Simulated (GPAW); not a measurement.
# CaS (Oldhamite): changed settings of a GW run in GPAW

A base run on CaS (Oldhamite), then changed inputs.

Calculated with GPAW 26.7.0; LDA and many-body steps on it, plane waves.

The database entry behind the starting cell differs from later determinations by our own check (0.1 to 0.3 % short, probably kX units), so it need not match the best structure at ambient conditions.

## Step 1: Set-up

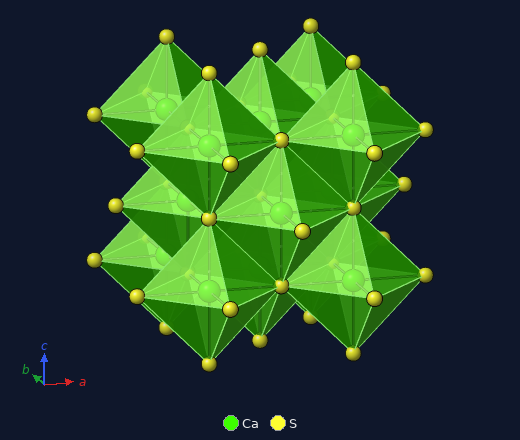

The cell as given, slightly off an axis (calcium green, sulfur yellow). This picture shows the conventional cell, with its axes. Some periodic images of atoms are drawn too.

As a file:

```
Ca S
1.0
     0.00000    2.84300    2.84300
     2.84300    0.00000    2.84300
     2.84300    2.84300    0.00000
Ca S
1 1
Direct
  0.00000 0.00000 0.00000
  0.50000 0.50000 0.50000
```

The cell and positions come from the Crystallography Open Database and are kept as given unless a step says otherwise.

## Step 2: Base

This step: GPAW 26.7.0; G0W0 on LDA, plane waves, PAW.

G0W0 replaces the xc potential by the self-energy, built once from these orbitals. Only a window of levels is corrected, while the sums run over the empty bands that the input names.

run.py

```python
import json
import numpy as np
from gpaw.mpi import world
from gpaw.response.g0w0 import G0W0

gw = G0W0('full.gpw',
    filename='gw',
    kpts=[0, 5],
    bands=(6, 10),
    ecut=125,
    nbands=145,
    integrate_gamma='WS',
    ppa=True)
gw.calculate()
res = {mode: {k: v for k, v in r.items() if k != 'sigma_eskwn'}
       for mode, r in gw.all_results.items()}

if world.rank == 0:
    with open('result.json', 'w') as f:
        json.dump(res, f, default=lambda x: x.tolist())
```

Run with:

```
> mpirun -n 4 gpaw python run.py
```

Numbers of over 12 decimals in the logs are rounded to 6 here.

The program printed:

```text
Using integrator: PointIntegrator
FrequencyGridDescriptor(from 0.000+0.000j to 0.000+27.211j eV, 2 points)
Nonperiodic BCs:  [False False False]
Using integrator: PointIntegrator
FrequencyGridDescriptor(from 0.000+0.000j to 0.000+27.211j eV, 2 points)
Nonperiodic BCs:  [False False False]
  ___  _ _ _
 |   || | | |
 | | || | | |
 |__ ||_____|
 |___|

BZ k-points: Symmetries present (total): 48

  [... matrices ...]
64 k-points: 4 x 4 x 4 Monkhorst-Pack grid + [1/8,1/8,1/8]
8 k-points in the irreducible part of the Brillouin zone
       k-points in crystal coordinates                weights
   0:     0.00000000    0.00000000    0.00000000          1/64
   1:     0.25000000    0.25000000    0.00000000          6/64
   2:     0.25000000    0.25000000    0.25000000          8/64
   3:     0.50000000    0.25000000   -0.25000000          6/64
   4:     0.50000000    0.25000000    0.25000000         12/64
   5:     0.50000000    0.50000000    0.00000000          3/64
   6:     0.50000000    0.50000000    0.25000000         24/64
   7:     0.50000000    0.50000000    0.50000000          4/64

Distributing spins, k-points and bands (1 x 2 x 4) over 4 processes
Number of blocks: 1

Quasi particle states:
k-points (IBZ indices): [0, 5]
Band range: (6, 10)
  [... matrices ...]
Computational parameters:
Plane wave cut-off: 125 eV
Number of bands: 145
Coulomb cutoff: None
Broadening: 0.1 eV

fxc modes: GW
Kernel: RPA
Using Godby-Needs plasmon-pole approximation:
  Fitting energy: i*E0, E0 = 1.000 Hartree
Summing all q:

Calculating screened Coulomb potential
No Coulomb truncation
FrequencyGridDescriptor(from 0.000+0.000j to 0.000+27.211j eV, 2 points)
Removing empty qpoint cache files...

Calculating chi0 body with:
    Ground state adapter containing:
    Number of spins: 1
    Number of kpoints: 64
    Number of irreducible kpoints: 8
    Number of completely occupied states: 8
    Number of partially occupied states: 8
    Occupied states memory: 0.9765625 M / cpu

    Linear response parametrization:
    q_c: [0.0, 0.0, 0.0]
    Number of frequency points: 2
    Planewave cutoff: 125.0
    Number of bands: 145
    Number of planewaves: 137
    Broadening (eta): 1e-06
    comm.size: 4
    kncomm.size: 4
    blockcomm.size: 1

    Memory estimate of potentially large arrays:
        chi0_wGG: 0.572784 M / cpu
Integrating chi0 body.

Symmetries of q_c:
    Direct symmetries (Uq -> q): 48
    Indirect symmetries (TUq -> q): 0
In total 48 allowed symmetries.

  [... matrices ...]
8 groups of equivalent kpoints. 87.5% reduction.

Integral kind: response function
Integrating chi0 head and wings.

Symmetries of q_c:
    Direct symmetries (Uq -> q): 48
    Indirect symmetries (TUq -> q): 0
In total 48 allowed symmetries.

  [... matrices ...]
8 groups of equivalent kpoints. 87.5% reduction.

Integral kind: response function wings

Calculating chi0 body with:
    Ground state adapter containing:
    Number of spins: 1
    Number of kpoints: 64
    Number of irreducible kpoints: 8
    Number of completely occupied states: 8
    Number of partially occupied states: 8
    Occupied states memory: 0.9765625 M / cpu

    Linear response parametrization:
[... the further q-points ...]

Results:
f:      Occupation numbers
eps:     KS-eigenvalues [eV]
vxc:     KS vxc [eV]
exx:     Exact exchange [eV]
sigma:   Self-energies [eV]
dsigma:  Self-energy derivatives
Z:       Renormalization factors
qp:      QP-energies [eV]

k-point 0 (0): (0.000, 0.000, 0.000)                GW
band       f     eps     vxc     exx   sigma  dsigma       Z      qp
                                                                   GW
   6   1.000   4.006 -15.356 -18.073   1.715  -0.273   0.785   3.219
   7   1.000   4.006 -15.356 -18.073   1.715  -0.273   0.785   3.219
   8   0.000   7.909 -11.714  -6.876  -4.028  -0.221   0.819   8.572
   9   0.000   7.982 -13.344  -6.754  -4.467  -0.231   0.812   9.706

k-point 1 (5): (0.500, 0.500, 0.000)                GW
band       f     eps     vxc     exx   sigma  dsigma       Z      qp
                                                                   GW
   6   1.000   3.179 -14.695 -17.791   1.966  -0.277   0.783   2.296
   7   1.000   3.179 -14.695 -17.791   1.966  -0.277   0.783   2.295
   8   0.000   6.170 -11.115  -5.825  -3.858  -0.218   0.821   7.345
   9   0.000   9.458 -16.464  -8.969  -4.650  -0.238   0.808  11.756
```

It took 20 s on 4 MPI ranks of Arm Neoverse V2, shared host; peak memory 1 GiB; 80 s of CPU time.

This step gave:

```
G0W0 gap on the points computed              : 4.126 eV
least direct G0W0 gap on the computed points : 5.050 eV
Z at the valence top                         : 0.7854
Z at the conduction bottom                   : 0.8208
starting gap on the mesh                     : 2.164 eV
k of the valence top                         : 0, 0, 0
k of the conduction bottom                   : 0.5, 0.5, 0
```

The gap on the mesh goes from 2.16 eV to 4.13 eV, a correction of +1.96 eV.

## Step 3: Treatment of q = 0

Changes to run.py since step 2:

```diff
@@ -11,3 +11,3 @@
     nbands=145,
-    integrate_gamma='WS',
+    integrate_gamma='1BZ',
     ppa=True)
```

Run with:

```
> mpirun -n 4 gpaw python run.py
```

The program printed:

```text
Using integrator: PointIntegrator
FrequencyGridDescriptor(from 0.000+0.000j to 0.000+27.211j eV, 2 points)
Nonperiodic BCs:  [False False False]
Using integrator: PointIntegrator
FrequencyGridDescriptor(from 0.000+0.000j to 0.000+27.211j eV, 2 points)
Nonperiodic BCs:  [False False False]
  ___  _ _ _
 |   || | | |
 | | || | | |
 |__ ||_____|
 |___|

BZ k-points: Symmetries present (total): 48

  [... matrices ...]
64 k-points: 4 x 4 x 4 Monkhorst-Pack grid + [1/8,1/8,1/8]
8 k-points in the irreducible part of the Brillouin zone
       k-points in crystal coordinates                weights
   0:     0.00000000    0.00000000    0.00000000          1/64
   1:     0.25000000    0.25000000    0.00000000          6/64
   2:     0.25000000    0.25000000    0.25000000          8/64
[...]
6:     0.50000000    0.50000000    0.25000000         24/64
   7:     0.50000000    0.50000000    0.50000000          4/64

Distributing spins, k-points and bands (1 x 2 x 4) over 4 processes
Number of blocks: 1

Quasi particle states:
k-points (IBZ indices): [0, 5]
Band range: (6, 10)
  [... matrices ...]
Computational parameters:
Plane wave cut-off: 125 eV
Number of bands: 145
Coulomb cutoff: None
Broadening: 0.1 eV

fxc modes: GW
Kernel: RPA
Using Godby-Needs plasmon-pole approximation:
  Fitting energy: i*E0, E0 = 1.000 Hartree
Summing all q:

Calculating screened Coulomb potential
No Coulomb truncation
FrequencyGridDescriptor(from 0.000+0.000j to 0.000+27.211j eV, 2 points)
Removing empty qpoint cache files...

Calculating chi0 body with:
    Ground state adapter containing:
    Number of spins: 1
    Number of kpoints: 64
    Number of irreducible kpoints: 8
    Number of completely occupied states: 8
    Number of partially occupied states: 8
[...]
Number of frequency points: 2
    Planewave cutoff: 125.0
    Number of bands: 145
    Number of planewaves: 137
    Broadening (eta): 1e-06
    comm.size: 4
    kncomm.size: 4
    blockcomm.size: 1

    Memory estimate of potentially large arrays:
        chi0_wGG: 0.572784 M / cpu
Integrating chi0 body.

Symmetries of q_c:
    Direct symmetries (Uq -> q): 48
    Indirect symmetries (TUq -> q): 0
In total 48 allowed symmetries.

  [... matrices ...]
8 groups of equivalent kpoints. 87.5% reduction.

Integral kind: response function
Integrating chi0 head and wings.

Symmetries of q_c:
    Direct symmetries (Uq -> q): 48
    Indirect symmetries (TUq -> q): 0
In total 48 allowed symmetries.

  [... matrices ...]
8 groups of equivalent kpoints. 87.5% reduction.

Integral kind: response function wings

Calculating chi0 body with:
    Ground state adapter containing:
    Number of spins: 1
    Number of kpoints: 64
    Number of irreducible kpoints: 8
    Number of completely occupied states: 8
    Number of partially occupied states: 8
    Occupied states memory: 0.9765625 M / cpu

    Linear response parametrization:
[... the further q-points ...]

Results:
f:      Occupation numbers
eps:     KS-eigenvalues [eV]
vxc:     KS vxc [eV]
exx:     Exact exchange [eV]
sigma:   Self-energies [eV]
dsigma:  Self-energy derivatives
Z:       Renormalization factors
qp:      QP-energies [eV]

k-point 0 (0): (0.000, 0.000, 0.000)                GW
band       f     eps     vxc     exx   sigma  dsigma       Z      qp
                                                                   GW
   6   1.000   4.006 -15.356 -18.073   1.687  -0.272   0.786   3.196
   7   1.000   4.006 -15.356 -18.073   1.687  -0.272   0.786   3.196
   8   0.000   7.909 -11.714  -6.876  -4.016  -0.219   0.820   8.582
[...]
k-point 1 (5): (0.500, 0.500, 0.000)                GW
band       f     eps     vxc     exx   sigma  dsigma       Z      qp
                                                                   GW
[...]
8   0.000   6.170 -11.115  -5.825  -3.837  -0.217   0.822   7.364
   9   0.000   9.458 -16.464  -8.969  -4.623  -0.237   0.809  11.781
```

Run time: 2.5 min. Hardware: 4 MPI ranks; peak memory 1.1 GiB.

Numbers from this step:

```
G0W0 gap on the points computed              : 4.169 eV
least direct G0W0 gap on the computed points : 5.098 eV
Z at the valence top                         : 0.7861
Z at the conduction bottom                   : 0.8218
starting gap on the mesh                     : 2.164 eV
k of the valence top                         : 0, 0, 0
k of the conduction bottom                   : 0.5, 0.5, 0
```

Against G0W0 in GPAW (4×4×4 mesh, 145 bands, screening to 125 eV, Godby-Needs plasmon pole), the gap moves by +0.042 eV.

## Step 4: Fewer bands

Changes to run.py since step 3:

```diff
@@ -10,4 +10,4 @@
     ecut=125,
-    nbands=145,
-    integrate_gamma='1BZ',
+    nbands=12,
+    integrate_gamma='WS',
     ppa=True)
```

Run with:

```
> mpirun -n 4 gpaw python run.py
```

The program printed:

```text
Using integrator: PointIntegrator
FrequencyGridDescriptor(from 0.000+0.000j to 0.000+27.211j eV, 2 points)
Nonperiodic BCs:  [False False False]
Using integrator: PointIntegrator
FrequencyGridDescriptor(from 0.000+0.000j to 0.000+27.211j eV, 2 points)
Nonperiodic BCs:  [False False False]
  ___  _ _ _
 |   || | | |
 | | || | | |
 |__ ||_____|
 |___|

BZ k-points: Symmetries present (total): 48

  [... matrices ...]
64 k-points: 4 x 4 x 4 Monkhorst-Pack grid + [1/8,1/8,1/8]
8 k-points in the irreducible part of the Brillouin zone
       k-points in crystal coordinates                weights
   0:     0.00000000    0.00000000    0.00000000          1/64
   1:     0.25000000    0.25000000    0.00000000          6/64
   2:     0.25000000    0.25000000    0.25000000          8/64
[...]
6:     0.50000000    0.50000000    0.25000000         24/64
   7:     0.50000000    0.50000000    0.50000000          4/64

Distributing spins, k-points and bands (1 x 2 x 4) over 4 processes
Number of blocks: 1

Quasi particle states:
k-points (IBZ indices): [0, 5]
Band range: (6, 10)
  [... matrices ...]
Computational parameters:
Plane wave cut-off: 125 eV
Number of bands: 12
Coulomb cutoff: None
Broadening: 0.1 eV

fxc modes: GW
Kernel: RPA
Using Godby-Needs plasmon-pole approximation:
  Fitting energy: i*E0, E0 = 1.000 Hartree
Summing all q:

Calculating screened Coulomb potential
No Coulomb truncation
FrequencyGridDescriptor(from 0.000+0.000j to 0.000+27.211j eV, 2 points)
Removing empty qpoint cache files...

Calculating chi0 body with:
    Ground state adapter containing:
    Number of spins: 1
    Number of kpoints: 64
    Number of irreducible kpoints: 8
    Number of completely occupied states: 8
    Number of partially occupied states: 8
[...]
Number of frequency points: 2
    Planewave cutoff: 125.0
    Number of bands: 12
    Number of planewaves: 137
    Broadening (eta): 1e-06
    comm.size: 4
    kncomm.size: 4
    blockcomm.size: 1

    Memory estimate of potentially large arrays:
        chi0_wGG: 0.572784 M / cpu
Integrating chi0 body.

Symmetries of q_c:
    Direct symmetries (Uq -> q): 48
    Indirect symmetries (TUq -> q): 0
In total 48 allowed symmetries.

  [... matrices ...]
8 groups of equivalent kpoints. 87.5% reduction.

Integral kind: response function
Integrating chi0 head and wings.

Symmetries of q_c:
    Direct symmetries (Uq -> q): 48
    Indirect symmetries (TUq -> q): 0
In total 48 allowed symmetries.

  [... matrices ...]
8 groups of equivalent kpoints. 87.5% reduction.

Integral kind: response function wings

Calculating chi0 body with:
    Ground state adapter containing:
    Number of spins: 1
    Number of kpoints: 64
    Number of irreducible kpoints: 8
    Number of completely occupied states: 8
    Number of partially occupied states: 8
    Occupied states memory: 0.9765625 M / cpu

    Linear response parametrization:
[... the further q-points ...]

Results:
f:      Occupation numbers
eps:     KS-eigenvalues [eV]
vxc:     KS vxc [eV]
exx:     Exact exchange [eV]
sigma:   Self-energies [eV]
dsigma:  Self-energy derivatives
Z:       Renormalization factors
qp:      QP-energies [eV]

k-point 0 (0): (0.000, 0.000, 0.000)                GW
band       f     eps     vxc     exx   sigma  dsigma       Z      qp
                                                                   GW
   6   1.000   4.006 -15.356 -18.073   2.927  -0.215   0.823   4.178
   7   1.000   4.006 -15.356 -18.073   2.935  -0.214   0.823   4.185
   8   0.000   7.909 -11.714  -6.876  -1.146  -0.126   0.888  11.188
[...]
k-point 1 (5): (0.500, 0.500, 0.000)                GW
band       f     eps     vxc     exx   sigma  dsigma       Z      qp
                                                                   GW
[...]
8   0.000   6.170 -11.115  -5.825  -2.008  -0.201   0.833   8.904
   9   0.000   9.458 -16.464  -8.969  -1.994  -0.206   0.829  14.019
```

It took 5.5 s on 4 MPI ranks; peak memory 0.91 GiB; 22 s of CPU time.

This step gave:

```
G0W0 gap on the points computed              : 4.718 eV
least direct G0W0 gap on the computed points : 5.787 eV
Z at the valence top                         : 0.8234
Z at the conduction bottom                   : 0.8330
starting gap on the mesh                     : 2.164 eV
k of the valence top                         : 0, 0, 0
k of the conduction bottom                   : 0.5, 0.5, 0
```

## Step 5: Fit frequency of the plasmon pole

Changes to run.py since step 4:

```diff
@@ -10,5 +10,6 @@
     ecut=125,
-    nbands=12,
+    nbands=145,
     integrate_gamma='WS',
-    ppa=True)
+    ppa=True,
+    E0=50.0)
 gw.calculate()
```

Run with:

```
> mpirun -n 4 gpaw python run.py
```

The program printed:

```text
Using integrator: PointIntegrator
FrequencyGridDescriptor(from 0.000+0.000j to 0.000+50.000j eV, 2 points)
Nonperiodic BCs:  [False False False]
Using integrator: PointIntegrator
FrequencyGridDescriptor(from 0.000+0.000j to 0.000+50.000j eV, 2 points)
Nonperiodic BCs:  [False False False]
  ___  _ _ _
 |   || | | |
 | | || | | |
 |__ ||_____|
 |___|

BZ k-points: Symmetries present (total): 48

  [... matrices ...]
64 k-points: 4 x 4 x 4 Monkhorst-Pack grid + [1/8,1/8,1/8]
8 k-points in the irreducible part of the Brillouin zone
[...]
GW
   6   1.000   4.006 -15.356 -18.073   1.592  -0.249   0.801   3.105
   7   1.000   4.006 -15.356 -18.073   1.592  -0.249   0.801   3.105
   8   0.000   7.909 -11.714  -6.876  -4.100  -0.206   0.829   8.520
[...]
k-point 1 (5): (0.500, 0.500, 0.000)                GW
band       f     eps     vxc     exx   sigma  dsigma       Z      qp
                                                                   GW
[...]
8   0.000   6.170 -11.115  -5.825  -3.948  -0.204   0.831   7.285
   9   0.000   9.458 -16.464  -8.969  -4.746  -0.225   0.816  11.702
```

Run time: 28 s. Hardware: 4 MPI ranks; peak memory 1 GiB.

This step gave:

- G0W0 gap on the points computed: 4.180 eV
- least direct G0W0 gap on the computed points: 5.111 eV
- starting gap on the mesh: 2.164 eV
- k of the valence top: 0, 0, 0
- k of the conduction bottom: 0.5, 0.5, 0

Against G0W0 in GPAW (4×4×4 mesh, 145 bands, screening to 125 eV, Godby-Needs plasmon pole), the gap moves by +0.054 eV.

(Part 1 of 2 ends here.)

[Paths, hosts, dates, memory and timing lines, banners, echoed tables and standing remarks are left out of the program output.]

[Logs are printed without paths, hosts, clocks, repeated set-up lines and the standing remarks that a program may print on its own settings, such as how far it seeks lower states.]

[Runs of the session that timed out or met a known fault of the program may be left out.]

[Hosts, paths, dates, database ids (printed as entryN), source tags and the programs' standing remarks are cut or masked in the printed files.]
